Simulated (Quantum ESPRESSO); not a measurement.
## GdP: band-structure run (part 1 of 2)

System: GdP (2 atoms in the cell).
Method: Kohn-Sham DFT of a periodic cell, PBEsol, SSSP 1.3 efficiency PBE, spin-polarised (Quantum ESPRESSO 7.5).

The structure derives from a Materials Project entry.

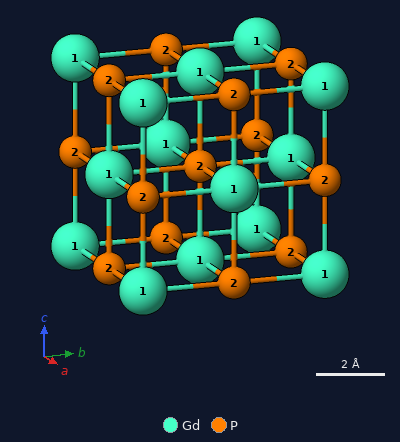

The input geometry (ball-and-stick view of the cell 4 times as large as that of the calculation, set on its symmetry axes, seen slightly off an axis; atoms are numbered from 1 in the order of the input). An atom can appear more than once, as a periodic image. Near neighbours in the periodic cell (some may lie outside the picture): Gd has 6 P at 2.87 Å; P has 6 Gd at 2.87 Å.

## Input file
```
&CONTROL
  calculation = 'scf'
  prefix = 'pwscf'
  outdir = './tmp'
  pseudo_dir = './pseudo'
  tprnfor = .true.
  tstress = .true.
  disk_io = 'low'
/
&SYSTEM
  ibrav = 0
  nat = 2
  ntyp = 2
  ecutwfc = 55
  ecutrho = 440
  nbnd = 21
  input_dft = 'pbesol'
  occupations = 'smearing'
  smearing = 'fd'
  degauss = 0.00367493
  nspin = 2
  starting_magnetization(1) = 0.3889
  starting_magnetization(2) = 0
/
&ELECTRONS
  conv_thr = 4d-10
  electron_maxstep = 120
  mixing_beta = 0.3
/
ATOMIC_SPECIES
Gd   157.2500 Gd.paw.z_18.atompaw.wentzcovitch.v1.2.upf
P     30.9738 P.pbe-n-rrkjus_psl.1.0.0.UPF
CELL_PARAMETERS angstrom
   0.0000000000    2.8699375197    2.8699375197
   2.8699375197    0.0000000000    2.8699375197
   2.8699375197    2.8699375197    0.0000000000
ATOMIC_POSITIONS crystal
Gd     0.0000000000    0.0000000000    0.0000000000
P      0.5000000000    0.5000000000    0.5000000000
K_POINTS automatic
8 8 8 0 0 0
```

## File bands.in
```
&CONTROL
  calculation = 'bands'
  prefix = 'pwscf'
  outdir = './tmp'
  pseudo_dir = './pseudo'
  disk_io = 'low'
  verbosity = 'high'
/
&SYSTEM
  ibrav = 0
  nat = 2
  ntyp = 2
  ecutwfc = 55
  ecutrho = 440
  nbnd = 21
  input_dft = 'pbesol'
  occupations = 'smearing'
  smearing = 'fd'
  degauss = 0.00367493
  nspin = 2
  starting_magnetization(1) = 0.3889
  starting_magnetization(2) = 0
/
&ELECTRONS
  conv_thr = 1d-08
  electron_maxstep = 120
  mixing_beta = 0.3
  diago_full_acc = .true.
  startingwfc = 'random'
/
ATOMIC_SPECIES
Gd   157.2500 Gd.paw.z_18.atompaw.wentzcovitch.v1.2.upf
P     30.9738 P.pbe-n-rrkjus_psl.1.0.0.UPF
CELL_PARAMETERS angstrom
   0.0000000000    2.8699375197    2.8699375197
   2.8699375197    0.0000000000    2.8699375197
   2.8699375197    2.8699375197    0.0000000000
ATOMIC_POSITIONS crystal
Gd     0.0000000000    0.0000000000    0.0000000000
P      0.5000000000    0.5000000000    0.5000000000
K_POINTS crystal
60
 0.0000000000  0.0000000000  0.0000000000 1
 0.0625000000  0.0000000000  0.0625000000 1
 0.1250000000  0.0000000000  0.1250000000 1
 0.1875000000  0.0000000000  0.1875000000 1
 0.2500000000  0.0000000000  0.2500000000 1
 0.3125000000  0.0000000000  0.3125000000 1
 0.3750000000  0.0000000000  0.3750000000 1
 0.4375000000  0.0000000000  0.4375000000 1
 0.5000000000  0.0000000000  0.5000000000 1
 0.5000000000  0.0625000000  0.5625000000 1
 0.5000000000  0.1250000000  0.6250000000 1
 0.5000000000  0.1875000000  0.6875000000 1
 0.5000000000  0.2500000000  0.7500000000 1
 0.4375000000  0.3125000000  0.7500000000 1
 0.3750000000  0.3750000000  0.7500000000 1
 0.3375000000  0.3375000000  0.6750000000 1
 0.3000000000  0.3000000000  0.6000000000 1
 0.2625000000  0.2625000000  0.5250000000 1
 0.2250000000  0.2250000000  0.4500000000 1
 0.1875000000  0.1875000000  0.3750000000 1
 0.1500000000  0.1500000000  0.3000000000 1
 0.1125000000  0.1125000000  0.2250000000 1
 0.0750000000  0.0750000000  0.1500000000 1
 0.0375000000  0.0375000000  0.0750000000 1
 0.0000000000  0.0000000000  0.0000000000 1
 0.0625000000  0.0625000000  0.0625000000 1
 0.1250000000  0.1250000000  0.1250000000 1
 0.1875000000  0.1875000000  0.1875000000 1
 0.2500000000  0.2500000000  0.2500000000 1
 0.3125000000  0.3125000000  0.3125000000 1
 0.3750000000  0.3750000000  0.3750000000 1
 0.4375000000  0.4375000000  0.4375000000 1
 0.5000000000  0.5000000000  0.5000000000 1
 0.5250000000  0.4500000000  0.5250000000 1
 0.5500000000  0.4000000000  0.5500000000 1
 0.5750000000  0.3500000000  0.5750000000 1
 0.6000000000  0.3000000000  0.6000000000 1
 0.6250000000  0.2500000000  0.6250000000 1
 0.5833333333  0.2500000000  0.6666666667 1
 0.5416666667  0.2500000000  0.7083333333 1
 0.5000000000  0.2500000000  0.7500000000 1
 0.5000000000  0.2857142857  0.7142857143 1
 0.5000000000  0.3214285714  0.6785714286 1
 0.5000000000  0.3571428571  0.6428571429 1
 0.5000000000  0.3928571429  0.6071428571 1
 0.5000000000  0.4285714286  0.5714285714 1
 0.5000000000  0.4642857143  0.5357142857 1
 0.5000000000  0.5000000000  0.5000000000 1
 0.4821428571  0.4821428571  0.5357142857 1
 0.4642857143  0.4642857143  0.5714285714 1
 0.4464285714  0.4464285714  0.6071428571 1
 0.4285714286  0.4285714286  0.6428571429 1
 0.4107142857  0.4107142857  0.6785714286 1
 0.3928571429  0.3928571429  0.7142857143 1
 0.3750000000  0.3750000000  0.7500000000 1
 0.6250000000  0.2500000000  0.6250000000 1
 0.5937500000  0.1875000000  0.5937500000 1
 0.5625000000  0.1250000000  0.5625000000 1
 0.5312500000  0.0625000000  0.5312500000 1
 0.5000000000  0.0000000000  0.5000000000 1
```

Run on 2 threads of Intel Xeon (Granite Rapids), 16 GiB of memory available, shared host.

Command:
```bash
OMP_NUM_THREADS=1 mpirun -n 2 pw.x -nk 2 -in pw.in > pw.out
OMP_NUM_THREADS=1 mpirun -n 2 pw.x -nk 2 -in bands.in > bands.out
```

## Log
```
This program is part of the open-source Quantum ESPRESSO suite
     for quantum simulation of materials; please cite
         "P. Giannozzi et al., J. Phys.:Condens. Matter 21 395502 (2009);
         "P. Giannozzi et al., J. Phys.:Condens. Matter 29 465901 (2017);
         "P. Giannozzi et al., J. Chem. Phys. 152 154105 (2020);
          URL
     in publications or presentations arising from this work. More details at

     file Gd.paw.z_18.atompaw.wentzcovitch.v1.2.upf: wavefunction(s)  6S 0P 5D 0D 4F 0F renormalized

     IMPORTANT: XC functional enforced from input :
     Exchange-correlation= PBESOL
                           (   1   4  10   8   0   0   0)
     Any further DFT definition will be discarded
     Please, verify this is what you really want

     Message from routine setup:
     using ibrav=0 with symmetry is DISCOURAGED, use correct ibrav instead

     K-points division:     npool     =       2
     Subspace diagonalization in iterative solution of the eigenvalue problem:
     a serial algorithm will be used

     G-vector sticks info
     --------------------
     sticks:   dense  smooth     PW     G-vecs:    dense   smooth      PW
     Sum        1789     889    265                49757    17477    2891

     Using Slab Decomposition

     bravais-lattice index     =            0
     lattice parameter (alat)  =       7.6698  a.u.
     unit-cell volume          =     319.0391 (a.u.)^3
     number of atoms/cell      =            2
     number of atomic types    =            2
     number of electrons       =        23.00
     number of Kohn-Sham states=           21
     kinetic-energy cutoff     =      55.0000  Ry
     charge density cutoff     =     440.0000  Ry
     scf convergence threshold =      4.0E-10
     mixing beta               =       0.3000
     number of iterations used =            8  plain     mixing
     Exchange-correlation= PBESOL
                           (   1   4  10   8   0   0   0)

     celldm(1)=   7.669840  celldm(2)=   0.000000  celldm(3)=   0.000000
     celldm(4)=   0.000000  celldm(5)=   0.000000  celldm(6)=   0.000000

     crystal axes: (cart. coord. in units of alat)
               a(1) = (   0.000000   0.707107   0.707107 )
               a(2) = (   0.707107   0.000000   0.707107 )
               a(3) = (   0.707107   0.707107   0.000000 )

     reciprocal axes: (cart. coord. in units 2 pi/alat)
               b(1) = ( -0.707107  0.707107  0.707107 )
               b(2) = (  0.707107 -0.707107  0.707107 )
               b(3) = (  0.707107  0.707107 -0.707107 )

     PseudoPot. # 1 for Gd read from file:
     Gd.paw.z_18.atompaw.wentzcovitch.v1.2.upf
     Pseudo is Projector augmented-wave + core cor, Zval = 18.0
     Generated using ATOMPAW code
     Shape of augmentation charge: BESSEL
     Using radial grid of 1110 points,  8 beta functions with:
                l(1) =   0
                l(2) =   0
                l(3) =   1
                l(4) =   1
                l(5) =   2
                l(6) =   2
                l(7) =   3
                l(8) =   3
     Q(r) pseudized with 0 coefficients

     PseudoPot. # 2 for P  read from file:
     P.pbe-n-rrkjus_psl.1.0.0.UPF
     Pseudo is Ultrasoft + core correction, Zval =  5.0
     Generated using "atomic" code by A. Dal Corso  v.5.1
     Using radial grid of 1147 points,  6 beta functions with:
                l(1) =   0
                l(2) =   0
                l(3) =   1
                l(4) =   1
                l(5) =   2
                l(6) =   2
     Q(r) pseudized with 0 coefficients

     atomic species   valence    mass     pseudopotential
     Gd               18.00   157.25000     Gd( 1.00)
     P                 5.00    30.97380     P ( 1.00)

     Starting magnetic structure
     atomic species   magnetization
     Gd              0.389
     P               0.000

     48 Sym. Ops., with inversion, found

   Cartesian axes

     site n.     atom                  positions (alat units)
         1        Gd     tau(   1) = (   0.0000000   0.0000000   0.0000000  )
         2        P      tau(   2) = (   0.7071068   0.7071068   0.7071068  )

     number of k points=    29  Fermi-Dirac smearing, width (Ry)=  0.0037
                       cart. coord. in units 2pi/alat
        k(    1) = (   0.0000000   0.0000000   0.0000000), wk =   0.0019531
        k(    2) = (   0.0883883   0.0883883  -0.0883883), wk =   0.0156250
        k(    3) = (   0.1767767   0.1767767  -0.1767767), wk =   0.0156250
        k(    4) = (   0.2651650   0.2651650  -0.2651650), wk =   0.0156250
        k(    5) = (  -0.3535534  -0.3535534   0.3535534), wk =   0.0078125
        k(    6) = (   0.1767767   0.0000000   0.0000000), wk =   0.0117188
        k(    7) = (   0.2651650   0.0883883  -0.0883883), wk =   0.0468750
        k(    8) = (   0.3535534   0.1767767  -0.1767767), wk =   0.0468750
        k(    9) = (  -0.2651650  -0.4419417   0.4419417), wk =   0.0468750
        k(   10) = (  -0.1767767  -0.3535534   0.3535534), wk =   0.0468750
        k(   11) = (  -0.0883883  -0.2651650   0.2651650), wk =   0.0468750
        k(   12) = (   0.0000000  -0.1767767   0.1767767), wk =   0.0234375
        k(   13) = (   0.3535534   0.0000000   0.0000000), wk =   0.0117188
        k(   14) = (   0.4419417   0.0883883  -0.0883883), wk =   0.0468750
        k(   15) = (  -0.1767767  -0.5303301   0.5303301), wk =   0.0468750
        k(   16) = (  -0.0883883  -0.4419417   0.4419417), wk =   0.0468750
        k(   17) = (   0.0000000  -0.3535534   0.3535534), wk =   0.0234375
        k(   18) = (   0.5303301  -0.0000000   0.0000000), wk =   0.0117188
        k(   19) = (  -0.0883883  -0.6187184   0.6187184), wk =   0.0468750
        k(   20) = (   0.0000000  -0.5303301   0.5303301), wk =   0.0234375
        k(   21) = (  -0.7071068   0.0000000   0.0000000), wk =   0.0058594
        k(   22) = (   0.3535534   0.1767767   0.0000000), wk =   0.0468750
        k(   23) = (  -0.2651650  -0.4419417   0.6187184), wk =   0.0937500
        k(   24) = (  -0.1767767  -0.3535534   0.5303301), wk =   0.0468750
        k(   25) = (  -0.1767767  -0.5303301   0.7071068), wk =   0.0468750
        k(   26) = (  -0.0883883  -0.4419417   0.6187184), wk =   0.0937500
        k(   27) = (   0.0000000  -0.3535534   0.5303301), wk =   0.0468750
        k(   28) = (  -0.7071068   0.1767767  -0.0000000), wk =   0.0234375
        k(   29) = (  -0.7071068   0.3535534   0.0000000), wk =   0.0117188

     Dense  grid:    49757 G-vectors     FFT dimensions: (  54,  54,  54)

     Smooth grid:    17477 G-vectors     FFT dimensions: (  40,  40,  40)

     Generating pointlists ...
     new r_m :   0.2917 (alat units)  2.2372 (a.u.) for type    1
     new r_m :   0.2917 (alat units)  2.2372 (a.u.) for type    2

     Initial potential from superposition of free atoms

     starting charge      22.9947, renormalised to      23.0000
     Starting wfcs are   36 randomized atomic wfcs
     Checking if some PAW data can be deallocated...

     Self-consistent Calculation

     iteration #  1     ecut=    55.00 Ry     beta= 0.30
     Davidson diagonalization with overlap
     ethr =  1.00E-02,  avg # of iterations =  4.3

     total energy              =    -690.50074138 Ry
     estimated scf accuracy    <       0.26303171 Ry

     total magnetization       =     7.00 Bohr mag/cell
     absolute magnetization    =     7.17 Bohr mag/cell

     iteration #  2     ecut=    55.00 Ry     beta= 0.30
     Davidson diagonalization with overlap
     ethr =  1.14E-03,  avg # of iterations =  2.3

     total energy              =    -690.60945315 Ry
     estimated scf accuracy    <       0.11445134 Ry

     total magnetization       =     7.00 Bohr mag/cell
     absolute magnetization    =     7.18 Bohr mag/cell

     iteration #  3     ecut=    55.00 Ry     beta= 0.30
     Davidson diagonalization with overlap
     ethr =  4.98E-04,  avg # of iterations =  1.4

     total energy              =    -690.63182341 Ry
     estimated scf accuracy    <       0.02094808 Ry

     total magnetization       =     6.99 Bohr mag/cell
     absolute magnetization    =     7.21 Bohr mag/cell

     iteration #  4     ecut=    55.00 Ry     beta= 0.30
     Davidson diagonalization with overlap
     ethr =  9.11E-05,  avg # of iterations =  2.9

     total energy              =    -690.63394983 Ry
     estimated scf accuracy    <       0.00164085 Ry

     total magnetization       =     6.98 Bohr mag/cell
     absolute magnetization    =     7.17 Bohr mag/cell

     iteration #  5     ecut=    55.00 Ry     beta= 0.30
     Davidson diagonalization with overlap
     ethr =  7.13E-06,  avg # of iterations =  4.7

     total energy              =    -690.63423873 Ry
     estimated scf accuracy    <       0.00005180 Ry

     total magnetization       =     6.98 Bohr mag/cell
     absolute magnetization    =     7.16 Bohr mag/cell

     iteration #  6     ecut=    55.00 Ry     beta= 0.30
     Davidson diagonalization with overlap
     ethr =  2.25E-07,  avg # of iterations =  3.0

     total energy              =    -690.63429061 Ry
     estimated scf accuracy    <       0.00004607 Ry

     total magnetization       =     6.98 Bohr mag/cell
     absolute magnetization    =     7.15 Bohr mag/cell

     iteration #  7     ecut=    55.00 Ry     beta= 0.30
     Davidson diagonalization with overlap
     ethr =  2.00E-07,  avg # of iterations =  2.1

     total energy              =    -690.63429524 Ry
     estimated scf accuracy    <       0.00000788 Ry

     total magnetization       =     6.98 Bohr mag/cell
     absolute magnetization    =     7.14 Bohr mag/cell

     iteration #  8     ecut=    55.00 Ry     beta= 0.30
     Davidson diagonalization with overlap
     ethr =  3.43E-08,  avg # of iterations =  2.3

     total energy              =    -690.63429935 Ry
     estimated scf accuracy    <       0.00000092 Ry

     total magnetization       =     6.98 Bohr mag/cell
     absolute magnetization    =     7.14 Bohr mag/cell

     iteration #  9     ecut=    55.00 Ry     beta= 0.30
     Davidson diagonalization with overlap
     ethr =  4.01E-09,  avg # of iterations =  3.4

     total energy              =    -690.63429985 Ry
     estimated scf accuracy    <       0.00000088 Ry

     total magnetization       =     6.98 Bohr mag/cell
     absolute magnetization    =     7.14 Bohr mag/cell

     iteration # 10     ecut=    55.00 Ry     beta= 0.30
     Davidson diagonalization with overlap
     ethr =  3.81E-09,  avg # of iterations =  1.5

     total energy              =    -690.63429998 Ry
     estimated scf accuracy    <       0.00000005 Ry

     total magnetization       =     6.98 Bohr mag/cell
     absolute magnetization    =     7.14 Bohr mag/cell

     iteration # 11     ecut=    55.00 Ry     beta= 0.30
     Davidson diagonalization with overlap
     ethr =  2.23E-10,  avg # of iterations =  2.7

     total energy              =    -690.63430000 Ry
     estimated scf accuracy    <       0.00000018 Ry

     total magnetization       =     6.98 Bohr mag/cell
     absolute magnetization    =     7.14 Bohr mag/cell

     iteration # 12     ecut=    55.00 Ry     beta= 0.30
     Davidson diagonalization with overlap
     ethr =  2.23E-10,  avg # of iterations =  2.0

     total energy              =    -690.63430004 Ry
     estimated scf accuracy    <          1.2E-09 Ry

     total magnetization       =     6.98 Bohr mag/cell
     absolute magnetization    =     7.14 Bohr mag/cell

     iteration # 13     ecut=    55.00 Ry     beta= 0.30
     Davidson diagonalization with overlap
     ethr =  5.35E-12,  avg # of iterations =  3.7

     Magnetic moment per site  (integrated on atomic sphere of radius R)
     atom   1 (R=0.292)  charge= 15.3007  magn=  6.9337
     atom   2 (R=0.292)  charge=  4.1086  magn= -0.0751

     End of self-consistent calculation

 ------ SPIN UP ------------

          k = 0.0000 0.0000 0.0000 (  2133 PWs)   bands (ev):

   -33.7051 -10.9902 -10.9902 -10.9902   0.6236   6.8191   6.8191   6.8191
     6.8793   6.9640   6.9640   6.9640  11.5777  11.5777  11.5777  12.1163
    12.1163  12.1163  12.9037  12.9037  14.8711

          k = 0.0884 0.0884-0.0884 (  2175 PWs)   bands (ev):

   -33.7031 -11.0348 -10.9945 -10.9945   0.8222   6.8092   6.8319   6.8319
     6.8844   6.9544   6.9544   6.9643  10.2696  10.6549  10.6549  12.4576
    12.4576  12.6361  14.0430  14.0430  15.8002

          k = 0.1768 0.1768-0.1768 (  2190 PWs)   bands (ev):

   -33.6982 -11.1397 -11.0048 -11.0048   1.3482   6.7826   6.8684   6.8684
     6.8972   6.9337   6.9337   6.9652   8.6440   9.6526   9.6526  13.0640
    13.2033  13.2033  15.8901  15.8901  17.2604

          k = 0.2652 0.2652-0.2652 (  2196 PWs)   bands (ev):

   -33.6933 -11.2411 -11.0150 -11.0150   1.9815   6.7277   6.9050   6.9050
     6.9101   6.9284   6.9284   6.9661   7.3971   8.9957   8.9957  13.8270
    14.2405  14.2405  16.7153  17.7490  17.7490

          k =-0.3536-0.3536 0.3536 (  2186 PWs)   bands (ev):

   -33.6913 -11.2822 -11.0192 -11.0192   2.3012   6.6057   6.9025   6.9025
     6.9101   6.9506   6.9506   6.9665   6.9895   8.7634   8.7634  14.8974
    14.8974  14.9866  15.2106  18.4195  18.4195

          k = 0.1768 0.0000 0.0000 (  2173 PWs)   bands (ev):
```

The PBEsol band structure behind this (2 atoms in its input) took 75 s of wall time on 2 MPI ranks of Intel Xeon 6975P-C (Granite Rapids). The machine was shared, so the time is rough.
